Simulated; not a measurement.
# Density of states of 1T-MoS₂ monolayer

1T-MoS₂ monolayer; a = 3.171 Å in the plane. A PBE calculation by the program (a plane-wave cutoff of 420 eV and 12 × 12 × 1 k-points). The curves are smoothed (Gaussian, σ = 0.18 eV). Zero is the Fermi level.

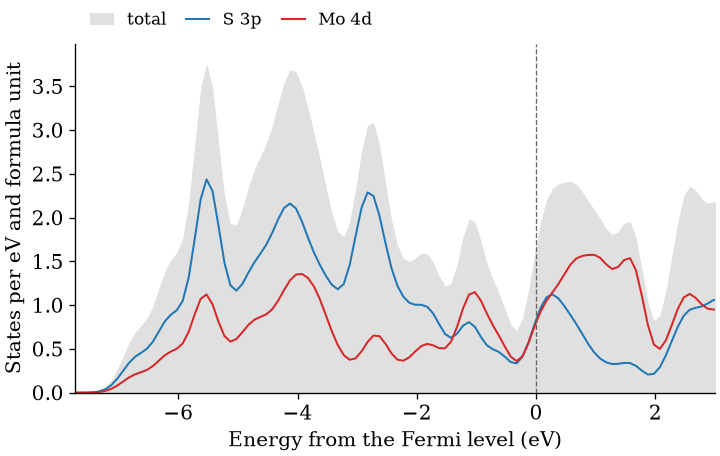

At the Fermi level the density of states is 1.7 states per eV and formula unit, a mix of S 3p (50 %) and Mo 4d (48 %). That is read off the smoothed curve; the run's unsmoothed value, 1.9, hangs more on the mesh. The highest peak of filled states in the plot, at about −5.5 eV, is mainly S 3p (65 %) with Mo 4d (30 %).

This form is metastable: the sheets' stable form is the 1H one, and the 1T form distorts in a doubled cell.

Run time: 5.5 s on 2 threads of Arm Neoverse V2, shared host (SCF, states at listed k-points, fields at the nuclei and DOS, PBE, MoS2, 3 atoms, k-mesh 12×12×1, cutoff 420 eV).
